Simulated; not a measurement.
**F_C (−1) in a 108-atom cell of SiC (P6_3mc)**

How does the lattice of SiC (P6_3mc) respond to F_C at charge −1, and which states lie at the filling edge? The model is a cell of 108 host atoms with 1 C taken out and 1 F put in.

Method: plane-wave PAW DFT, r2SCAN; relaxation and single points of a defect supercell at fixed charge in a uniform background.

### Step 1. Starting point

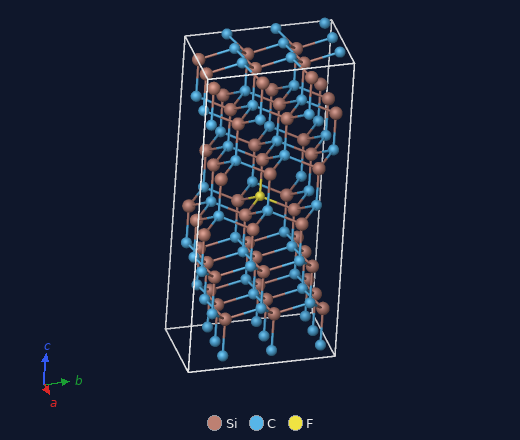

The cell as given, slightly off an axis (silicon pink, carbon blue, fluorine yellow). Bonds to atoms that aren't drawn are left out. Some periodic images of atoms are drawn too.

The cell holds 108 atoms: 54 Si, 53 C and 1 F. Cell: a = 9.236 Å, b = 9.236 Å, c = 15.108 Å, α = 90.0°, β = 90.0°, γ = 120.0°. It derives from SiC (space group P6_3mc). Nearest the centre at fractional (0.556, 0.444, 0.542): F59 at 0.00 Å, Si89 at 1.89 Å, Si53 at 1.89 Å, Si101 at 1.89 Å, Si51 at 1.89 Å, C23 at 3.08 Å, C47 at 3.08 Å, C11 at 3.08 Å. The cell carries charge −1.

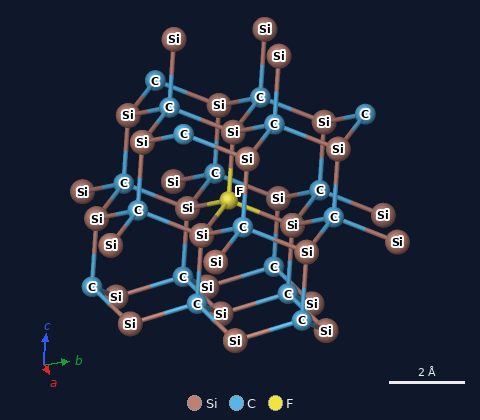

The atoms within 5 Å of the centre.

The host's dielectric constants go in as inputs: (7.09, 7.09, 7.35) for the electrons alone, (10.43, 10.43, 10.95) with the ions, computed on the host (DFPT, PBEsol, on the r2SCAN cell), and a cell off the functional's own equilibrium shifts the ionic part.

The cell's shortest repeat is 9.2 Å.

### Step 2. Relaxation, r2SCAN

Each atom starts 0.05 Å or so off its site in a random direction: a symmetric start keeps its symmetry, and would miss off-centre moves and Jahn–Teller distortions. Forces are taken at one point at (¼, ¼, ¼). The cell holds 1 electron more than the neutral one, with a uniform background that keeps it neutral on the whole.

File qm1.relax/input.yaml:

```yaml
crystal:
  lattice:
    - [9.23599493, 0.0, 0.0]
    - [-4.61799746, 7.99860624, 0.0]
    - [0.0, 0.0, 15.1078644]
  atoms:
    - { symbol: Si, position: [0.11111111, 0.22222222, 0.8329854] }
    - { symbol: Si, position: [0.22222222, 0.11111111, 0.3329854] }
    - { symbol: Si, position: [0.22222222, 0.11111111, 0.66650102] }
[... 1 atom line left out ...]
    - { symbol: Si, position: [0.0, 0.0, 0.49972248] }
[... 3 atom lines left out ...]
    - { symbol: C, position: [0.11111111, 0.22222222, 0.70799668] }
[... 1 atom line left out ...]
    - { symbol: C, position: [0.22222222, 0.11111111, 0.54152848] }
[... 2 atom lines left out ...]
    - { symbol: Si, position: [0.22222222, 0.44444444, 0.3329854] }
    - { symbol: Si, position: [0.22222222, 0.44444444, 0.66650102] }
[... 1 atom line left out ...]
    - { symbol: Si, position: [0.0, 0.33333333, 0.49972248] }
[... 5 atom lines left out ...]
    - { symbol: C, position: [0.22222222, 0.44444444, 0.54152848] }
[... 5 atom lines left out ...]
    - { symbol: Si, position: [0.0, 0.66666667, 0.49972248] }
[... 2 atom lines left out ...]
    - { symbol: C, position: [0.0, 0.66666667, 0.37436694] }
[... 4 atom lines left out ...]
    - { symbol: Si, position: [0.44444444, 0.22222222, 0.8329854] }
    - { symbol: Si, position: [0.55555556, 0.11111111, 0.3329854] }
    - { symbol: Si, position: [0.55555556, 0.11111111, 0.66650102] }
[... 1 atom line left out ...]
    - { symbol: Si, position: [0.33333333, 0.0, 0.49972248] }
[... 2 atom lines left out ...]
    - { symbol: C, position: [0.33333333, 0.0, 0.37436694] }
    - { symbol: C, position: [0.44444444, 0.22222222, 0.70799668] }
[... 1 atom line left out ...]
    - { symbol: C, position: [0.55555556, 0.11111111, 0.54152848] }
[... 1 atom line left out ...]
    - { symbol: Si, position: [0.44444444, 0.55555556, 0.8329854] }
    - { symbol: Si, position: [0.55555556, 0.44444444, 0.3329854] }
    - { symbol: Si, position: [0.55555556, 0.44444444, 0.66650102] }
[... 1 atom line left out ...]
    - { symbol: Si, position: [0.33333333, 0.33333333, 0.49972248] }
[... 2 atom lines left out ...]
    - { symbol: C, position: [0.33333333, 0.33333333, 0.37436694] }
    - { symbol: C, position: [0.44444444, 0.55555556, 0.70799668] }
[... 1 atom line left out ...]
    - { symbol: F, position: [0.55555556, 0.44444444, 0.54152848] }
[... 2 atom lines left out ...]
    - { symbol: Si, position: [0.55555556, 0.77777778, 0.3329854] }
    - { symbol: Si, position: [0.55555556, 0.77777778, 0.66650102] }
[... 1 atom line left out ...]
    - { symbol: Si, position: [0.33333333, 0.66666667, 0.49972248] }
[... 2 atom lines left out ...]
    - { symbol: C, position: [0.33333333, 0.66666667, 0.37436694] }
[... 2 atom lines left out ...]
    - { symbol: C, position: [0.55555556, 0.77777778, 0.54152848] }
[... 5 atom lines left out ...]
    - { symbol: Si, position: [0.66666667, 0.0, 0.49972248] }
[... 3 atom lines left out ...]
    - { symbol: C, position: [0.77777778, 0.22222222, 0.70799668] }
[... 3 atom lines left out ...]
    - { symbol: Si, position: [0.77777778, 0.55555556, 0.8329854] }
    - { symbol: Si, position: [0.88888889, 0.44444444, 0.3329854] }
    - { symbol: Si, position: [0.88888889, 0.44444444, 0.66650102] }
[... 1 atom line left out ...]
    - { symbol: Si, position: [0.66666667, 0.33333333, 0.49972248] }
[... 2 atom lines left out ...]
    - { symbol: C, position: [0.66666667, 0.33333333, 0.37436694] }
    - { symbol: C, position: [0.77777778, 0.55555556, 0.70799668] }
[... 1 atom line left out ...]
    - { symbol: C, position: [0.88888889, 0.44444444, 0.54152848] }
[... 2 atom lines left out ...]
    - { symbol: Si, position: [0.88888889, 0.77777778, 0.3329854] }
    - { symbol: Si, position: [0.88888889, 0.77777778, 0.66650102] }
[... 1 atom line left out ...]
    - { symbol: Si, position: [0.66666667, 0.66666667, 0.49972248] }
[... 2 atom lines left out ...]
    - { symbol: C, position: [0.66666667, 0.66666667, 0.37436694] }
    - { symbol: C, position: [0.77777778, 0.88888889, 0.70799668] }
[... 1 atom line left out ...]
    - { symbol: C, position: [0.88888889, 0.77777778, 0.54152848] }
    - { symbol: C, position: [0.77777778, 0.88888889, 0.04152848] }
  host:
    repeats: [3, 3, 1]
    atoms:
      - { symbol: Si, position: [0.33333333, 0.66666667, 0.8329854] }
      - { symbol: Si, position: [0.66666667, 0.33333333, 0.3329854] }
      # ... 10 more atoms of the perfect host
total_charge: -1
basis:
  ecutwfc: 500
  xc_grid: 2
hamiltonian:
  xc: r2scan
  pseudopotentials: { kind: paw, paw: { folder: soft_1 } }
kpoints:
  mp_grid: { grid: [1, 1, 1], shift: [0.25, 0.25, 0.25] }
scf:
  occupations: { method: fixed }
  max_iter: 100
output:
  forces: true
  charged_corrections:
    epsilon: [7.09, 7.09, 7.35]
    static_epsilon: [10.43, 10.43, 10.95]
    defect_position: [0.555556, 0.444444, 0.541528]
relax:
  f_tol: 0.02
  max_steps: 80
  random_displacement: { amplitude: 0.05, seed: 4375 }
checkpoint:
  write: "../qm1.relax.run"
  compress: false
  write_wavefunctions: true
  write_every: 100000
```

Started as:

```console
dft run input.yaml --threads 4 --pin off --max-ram 15073MiB --backend cpu --events-out ev --progress --plain --runs-dir out
```

Numbers of over 12 decimals in the logs are rounded to 6 here.

The log of the run:

```text
[... repeated set-up lines and file paths are left out, and long positions are rounded to six places ...]
Engine: dft, aarch64-unknown-linux-gnu
Pseudopotentials: kind: paw
Pseudopotential: Si, paw, valence charge 4, recommended cutoff 500 eV (meta_gga), soft_1/Si.paw
Pseudopotential: C, paw, valence charge 4, recommended cutoff 500 eV (meta_gga), soft_1/C.paw
Pseudopotential: F, paw, valence charge 7, recommended cutoff 500 eV (meta_gga), soft_1/F.paw
Functional definition: r2SCAN
  parameter k0 = 0.174
  parameter k1 = 0.065
  parameter a1 = 4.9479
  exchange = r2scan_x(k0 = k0, k1 = k1, a1 = a1)
  correlation = r2scan_c
Crystal: 108 atoms, lattice volume = 1116.095 Å³
Basis set: ecut = 500 eV, 28399 PW (Γ), exchange–correlation on 144×144×240 points (8 copies of the dense FFT grid, shifted against one another)
Bands: 326, of which v1, the nominal top of the filled ones, is band 218 counted from 1 (217 counted from 0)
Symmetry: 1 space group operations
k-points: 1
Non-local potential: Si, projectors of the file, l = 0: 2, l = 1: 2, l = 2: 1
Non-local potential: C, projectors of the file, l = 0: 2, l = 1: 2, l = 2: 1
Non-local potential: F, projectors of the file, l = 0: 2, l = 1: 2, l = 2: 1
PAW form: soft (Blöchl's): semilocal exchange-correlation on the pseudo side does not see the compensation charge
PAW frozen core: Si, regenerated for the run's functional (the file was generated under x = pbe(κ = 0.804, μ = 0.219515), c = pbe(β = 0.066725))
PAW frozen core: C, regenerated for the run's functional (the file was generated under x = pbe(κ = 0.804, μ = 0.219515), c = pbe(β = 0.066725))
PAW frozen core: F, regenerated for the run's functional (the file was generated under x = pbe(κ = 0.804, μ = 0.219515), c = pbe(β = 0.066725))
PAW one-centre angular grid: Si, 302 points (default); XC on 160 Gauss nodes
PAW one-centre angular grid: C, 302 points (default); XC on 219 of its mesh's 2255 points in the sphere
PAW one-centre angular grid: F, 302 points (default); XC on 160 Gauss nodes
Initial density: superposition of atomic densities (chi_scale 0.1, normalization cell, long waves 6 % of neutral atoms scaled as one to the charged cell's electrons (reshape's long-wave potential 1.06 eV rms, cloud 1.87 Å wide))
Initial wavefunctions: pseudopotential atomic-orbital guess
Functional: x = r2scan, c = r2scan; τ floored in thin density (d = 2e-4 eV/Å³)
SCF iter   1: F=—  HF=-48767.503794 eV  |F-HF|=—  |Δ(HF+E_count)|=         —  Δρ=1.60e-1  dr2=4.73e2  dr2_τ=3.03e1  ethr=3.10e-3  ⟨swp⟩=5.0  Hψ=1118  notcnv=0  defer=104
preconditioner: auto → Resta (q_TF=auto, 2.333 Å⁻¹)  ε∞=3.9  [insulator: Δε(μ)=0.454 eV  Ē_g=13.589 eV  n_scr=244 (ndim 8)  ℏωp=23.2 eV  f_vac=0.000  ε∞_Penn≈3.9]
SCF iter   2: F=—  HF=-48675.174060 eV  |F-HF|=—  |Δ(HF+E_count)|=    9.23e1  Δρ=7.41e-2  dr2=5.07e1  dr2_τ=6.14e0  ethr=3.10e-3  ⟨swp⟩=10.0  Hψ=1699  notcnv=0  defer=106
SCF iter   3: F=—  HF=-48668.982768 eV  |F-HF|=—  |Δ(HF+E_count)|=    6.19e0  Δρ=2.79e-2  dr2=7.95e0  dr2_τ=4.28e-1  ethr=3.10e-3  ⟨swp⟩=7.0  Hψ=1136  notcnv=0  defer=107
SCF iter   4: F=—  HF=-48669.758466 eV  |F-HF|=—  |Δ(HF+E_count)|=   7.76e-1  Δρ=1.08e-2  dr2=1.62e0  dr2_τ=4.72e-2  ethr=1.82e-3  ⟨swp⟩=5.0  Hψ=361  notcnv=0  defer=106
SCF iter   5: F=—  HF=-48669.986841 eV  |F-HF|=—  |Δ(HF+E_count)|=   2.28e-1  Δρ=5.47e-3  dr2=2.08e0  dr2_τ=1.84e-2  ethr=3.71e-4  ⟨swp⟩=5.0  Hψ=571  notcnv=0  defer=106
SCF iter   6: F=—  HF=-48669.868186 eV  |F-HF|=—  |Δ(HF+E_count)|=   1.19e-1  Δρ=1.48e-3  dr2=1.09e-1  dr2_τ=8.90e-4  ethr=3.71e-4  ⟨swp⟩=6.0  Hψ=451  notcnv=0  defer=106
SCF iter   7: F=—  HF=-48669.864363 eV  |F-HF|=—  |Δ(HF+E_count)|=   3.82e-3  Δρ=4.34e-4  dr2=4.25e-3  dr2_τ=1.32e-4  ethr=2.50e-5  ⟨swp⟩=7.0  Hψ=457  notcnv=0  defer=106
SCF iter   8: F=—  HF=-48669.864477 eV  |F-HF|=—  |Δ(HF+E_count)|=   1.14e-4  Δρ=1.85e-4  dr2=9.95e-4  dr2_τ=2.22e-5  ethr=9.75e-7  ⟨swp⟩=4.0  Hψ=539  notcnv=0  defer=106
SCF iter   9: F=—  HF=-48669.864434 eV  |F-HF|=—  |Δ(HF+E_count)|=   4.30e-5  Δρ=5.41e-5  dr2=4.42e-5  dr2_τ=1.41e-6  ethr=2.28e-7  ⟨swp⟩=3.0  Hψ=444  notcnv=0  defer=106
SCF iter  10: F=-48669.864434 eV  HF=-48669.864439 eV  |F-HF|=5.29e-6  |Δ(HF+E_count)|=   5.12e-6  Δρ=1.87e-5  dr2=8.67e-6  dr2_τ=3.01e-7  ethr=2.29e-9  ⟨swp⟩=9.0  Hψ=1002  notcnv=0
SCF 1 converged in 10 iterations: F = -48669.864434 eV  dr2 = 8.67e-6
  greatest PAW one-centre occupation: 0.961 electrons in one spin orbital (limit 2), on the F atom at site 58 (counted from 0), in its partial waves of l = 0
relax step   1: F+E_penalty+E_count = -48669.86443394 eV  Δ(F+E_penalty+E_count) = +0.000e0 eV  max|allowed force component| = 4.941e0 eV/Å  Δτ_max = 0.0000 Å  (10 SCF iters, dr2 threshold 1.00e-5 eV, accepted)
[...]
relax step   2: F+E_penalty+E_count = -48674.08242377 eV  Δ(F+E_penalty+E_count) = -4.218e0 eV  max|allowed force component| = 2.631e0 eV/Å  Δτ_max = 0.1396 Å  (7 SCF iters, dr2 threshold 1.00e-4 eV, accepted)
relax step   3: F+E_penalty+E_count = -48675.84254036 eV  Δ(F+E_penalty+E_count) = -1.760e0 eV  max|allowed force component| = 9.102e-1 eV/Å  Δτ_max = 0.1746 Å  (7 SCF iters, dr2 threshold 1.00e-4 eV, accepted)
[...]
relax step  24: F+E_penalty+E_count = -48676.92208726 eV  Δ(F+E_penalty+E_count) = +3.606e-4 eV  max|allowed force component| = 3.184e-1 eV/Å  Δτ_max = 0.0304 Å  (6 SCF iters, dr2 threshold 2.04e-6 eV, rejected (line search))
relax step  25: F+E_penalty+E_count = -48676.92588257 eV  Δ(F+E_penalty+E_count) = -3.435e-3 eV  max|allowed force component| = 3.745e-2 eV/Å  Δτ_max = 0.0148 Å  (6 SCF iters, accepted)
relax step  26: F+E_penalty+E_count = -48676.92576769 eV  Δ(F+E_penalty+E_count) = +1.149e-4 eV  max|allowed force component| = 4.851e-2 eV/Å  Δτ_max = 0.0261 Å  (6 SCF iters, rejected (line search))
relax step  27: F+E_penalty+E_count = -48676.92612558 eV  Δ(F+E_penalty+E_count) = -2.430e-4 eV  max|allowed force component| = 2.262e-2 eV/Å  Δτ_max = 0.0130 Å  (6 SCF iters, accepted)
[...]
relax step  28: F+E_penalty+E_count = -48676.92639064 eV  Δ(F+E_penalty+E_count) = -2.651e-4 eV  max|allowed force component| = 6.482e-3 eV/Å  Δτ_max = 0.0030 Å  (5 SCF iters, accepted)
NSCF: frozen V_eff on 1 k-points
the band table was solved once a step of the walk had ended and its energy, with any forces and stress, was formed, with the checks that follow a solve (1684 applications of the Hamiltonian). They found nothing against the state; [...]
iter 1 solved again at ethr=1.36e-11 eV; its pass at ethr=3.10e-3 eV (dr2=5.95e-8 eV) is discarded
SCF iter   1: F=—  HF=-48676.926391 eV  |F-HF|=—  |Δ(HF+E_count)|=         —  Δρ=2.65e-6  dr2=5.94e-8  dr2_τ=3.79e-9  ethr=1.36e-11  ⟨swp⟩=1.0  Hψ=905  notcnv=0
SCF iter   2: F=-48676.926391 eV  HF=-48676.926391 eV  |F-HF|=1.29e-8  |Δ(HF+E_count)|=   1.75e-8  Δρ=1.58e-6  dr2=1.73e-8  dr2_τ=5.46e-10  ethr=1.36e-11  ⟨swp⟩=4.0  Hψ=767  notcnv=0
SCF 29 converged in 2 iterations: F = -48676.926391 eV  dr2 = 1.73e-8
NSCF: frozen V_eff on 1 k-points
the band table was solved once a step of the walk had ended and its energy, with any forces and stress, was formed, with the checks that follow a solve (1048 applications of the Hamiltonian). They found nothing against the state; [...]
SCF converged after 2 iterations
Free energy (F): -48676.926391 eV
Harris-Foulkes:  -48676.926391 eV  (|F-HF|=1.29e-8)
Internal energy: -48676.926391 eV  (E = F + TS)
E sigma→0 (E₀):  -48676.926391 eV
Fermi energy:    11.627523 eV
--- Per-component energies (eV) ---
  E_band       = 1336.514200
  E_kinetic    = 7347.894750
  E_local      = -5747.963938  (includes V_loc(G=0)·N_el)
  E_nonlocal   = 2448.958772
  E_hartree    = 1994.487369
  E_xc         = -5519.887269
  E_vxc        = -6428.090961  (∫ρ·V_xc dr)
  E_paw        = -33581.971899  (= ΣΔE_a)
  E_vpaw       = -575.224428  (= ΣTr[D̂ρ^β])
  E_aug_tail   = 0.001096  (compensation charges beyond the density's cutoff)
  E_vtau       = 301.964271  (kinetic-family band-sum trace: ∫τ·v_τ [+ j·A + Jᵃ·Aᵃ] dr)
  E_ewald      = -15612.973477
  E_core_change = -5.471795  (= ΣΔE_core)
  E_smearing   = -0.000000  (= −TS)
  E_closure    = -0.000000  (closes the sum)
  E_deformation_potential = -18.052468  (in the stress; not in F)
  Σ components = -48676.926391   (vs F -48676.926391, Δ=0.00e0)
--- Forces (eV/Å), atoms counted from 1 ---
  atom   1  Si     0.00081582    -0.00035210    -0.00119999
  atom   2  Si    -0.00068116     0.00069231     0.00167057
  [... 8 atoms left out ...]
  atom  11  C      0.00128202     0.00003533    -0.00137713
  [... 11 atoms left out ...]
  atom  23  C     -0.00228211    -0.00053461    -0.00239686
  [... 23 atoms left out ...]
  atom  47  C     -0.00244032     0.00124828     0.00101215
  [... 3 atoms left out ...]
  atom  51  Si    -0.00229711    -0.00273949    -0.00567230
  [... 1 atom left out ...]
  atom  53  Si     0.00146858     0.00093462     0.00114978
  [... 5 atoms left out ...]
  atom  59  F      0.00638632     0.00222571    -0.00001764
  [... 11 atoms left out ...]
  atom  71  C     -0.00067782     0.00231175    -0.00438677
  [... 17 atoms left out ...]
  atom  89  Si    -0.00132554     0.00197455     0.00105017
  [... 11 atoms left out ...]
  atom 101  Si    -0.00378348    -0.00191038     0.00649099
  [... 5 atoms left out ...]
  atom 107  C      0.00170905    -0.00107841    -0.00052201
  [... 1 atom left out ...]
  max |Σ_I F_I| component: 3.92e-3 eV/Å
--- Charged-cell corrections in eV (Makov–Payne, q = -1.000 e, ε = [10.430, 10.430, 10.950]) ---
  F (periodic)     = -48676.926391  (uncorrected; the corrections below are reported, never added to it)
  E_corr1          = +0.166523  (monopole, q²α_M/2ε̄L, of the cell on which ε is isotropic)
  F Makov-Payne    = -48676.759868  (F + E_corr1; no measured alignment; for a localised charge, not one spread in a band: unchecked)
  no potential alignment in this run, which stands beside a crystal: run the host's input off dft write-host-input, and read the two finished runs by dft place-levels (neither reads a slab, a wire or a sheet, whose cell leaves a vacuum)
--- Band table (eV) ---
  k-point 0: bands = ["-17.5805", "-6.5055", "-6.1697", "-6.0173", [... 318 left out ...] "18.0696", "18.1094", "18.1422", "18.1521"]
--- Relaxed structure (28 steps of the walk, 24 accepted, 0 SCFs on fresh bases) ---
  F+E_penalty+E_count = -48676.92639064 eV   max|allowed force component| = 6.482e-3 eV/Å
  atoms:
    - { symbol: Si, position: [0.112504, 0.221986, 0.832558] }
    - { symbol: Si, position: [0.221097, 0.110219, 0.330306] }
    [... 8 atoms left out ...]
    - { symbol: C, position: [0.220965, 0.104856, 0.544390] }
    [... 11 atoms left out ...]
    - { symbol: C, position: [0.220705, 0.450011, 0.544709] }
    [... 23 atoms left out ...]
    - { symbol: C, position: [0.560284, 0.125387, 0.539484] }
    [... 3 atoms left out ...]
    - { symbol: Si, position: [0.546828, 0.439643, 0.686483] }
    [... 1 atom left out ...]
    - { symbol: Si, position: [0.258600, 0.296371, 0.487447] }
    [... 5 atoms left out ...]
    - { symbol: F, position: [0.491419, 0.412490, 0.582294] }
    [... 11 atoms left out ...]
    - { symbol: C, position: [0.560607, 0.768435, 0.539421] }
    [... 17 atoms left out ...]
    - { symbol: Si, position: [0.681500, 0.358829, 0.492228] }
    [... 11 atoms left out ...]
    - { symbol: Si, position: [0.681211, 0.657498, 0.492131] }
    [... 5 atoms left out ...]
    - { symbol: C, position: [0.895961, 0.781943, 0.540329] }
    [... 1 atom left out ...]
```

Elapsed: 14 min, on 4 threads of Arm Neoverse V1, shared host; peak memory 3 GiB; 56 min of CPU time.

Relaxation path (22 of 28):

```tsv
step	energy less that of the first step (eV)	largest force component (eV/Å)
1	0.0000	4.9408
2	-4.2180	2.6308
4	-6.2096	0.6687
5	-6.2568	0.6458
6	-6.4043	0.4129
7	-6.5229	1.1422
9	-6.8224	0.4916
10	-6.9104	0.5124
11	-6.9429	0.4289
13	-6.9894	0.1627
14	-7.0066	0.2013
15	-7.0170	0.0999
16	-7.0182	0.1123
18	-7.0187	0.1588
19	-6.7945	2.0214
20	-7.0226	0.1635
22	-7.0528	0.2129
23	-7.0580	0.0980
24	-7.0577	0.3184
25	-7.0614	0.0375
27	-7.0617	0.0226
28	-7.0620	0.0065
```

Relaxation steps 12, 19, 24, 26 were tried and not accepted.

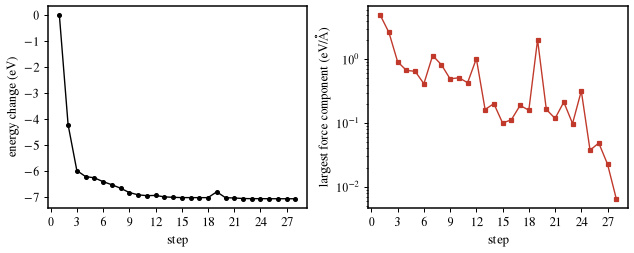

Energy and largest force along the relaxation.

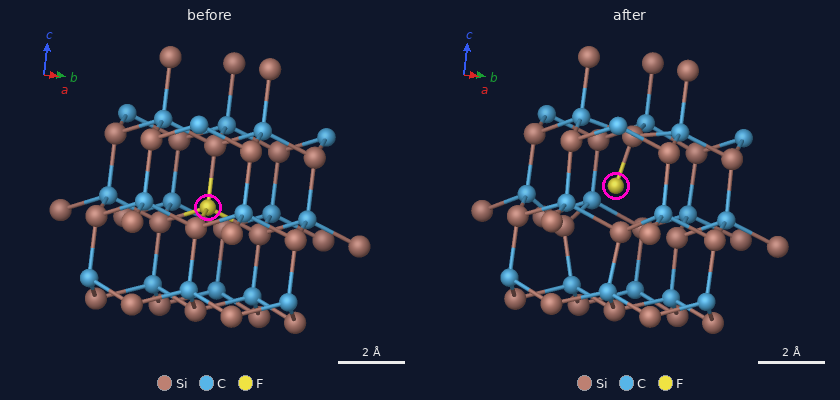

Before and after: the atoms that start within 5 Å of the centre. F59, which moves most, is ringed if it is among them.

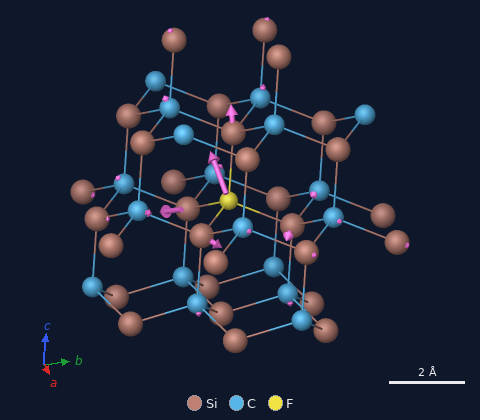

Displacements in the relaxation from the typed sites near the centre, exaggerated, the mean shift taken out; the longest in the cell stands for 0.80 Å.

The atoms that moved most (Å, from the sites as typed, ahead of the random displacement, the mean shift of all atoms taken out):

```tsv
atom	dx	dy	dz	length
F59	-0.444	-0.255	0.620	0.804
Si53	-0.519	-0.295	-0.182	0.624
Si51	-0.058	-0.038	0.306	0.314
Si89	0.020	0.204	-0.109	0.233
Si101	0.177	-0.073	-0.111	0.222
C71	0.091	-0.074	-0.028	0.120
C47	-0.022	0.115	-0.027	0.120
C45	0.004	-0.046	0.091	0.102
```

The largest force component ends at 0.0065 eV/Å, within the tolerance of 0.02 eV/Å. The energy fell by 7.06 eV, counted from the randomly displaced start.

Neighbours of F59 at the end:

```tsv
atom	distance (Å)
Si51	1.635
Si53	2.350
Si89	2.460
Si101	2.466
C57	2.564
C45	2.570
C11	2.746
C23	2.750
```

Among the atoms that came to bonding distance: Si53–Si5 2.54 Å (from 3.08); Si53–Si17 2.55 Å (from 3.08).

(Continued in part 2 of 2.)

[Logs are printed without paths, hosts, clocks, repeated set-up lines and the standing remarks that a program may print on its own settings, such as how far it seeks lower states.]

[Hosts, paths, dates, database ids (printed as entryN), source tags and the programs' standing remarks are cut or masked in the printed files.]

[A defect's name tells the site on which it was built; relaxed atoms can leave that site.]

[For some hosts the program warned that the k-mesh of the response run may be too coarse for force constants and the static dielectric constant; such warnings are not shown here.]
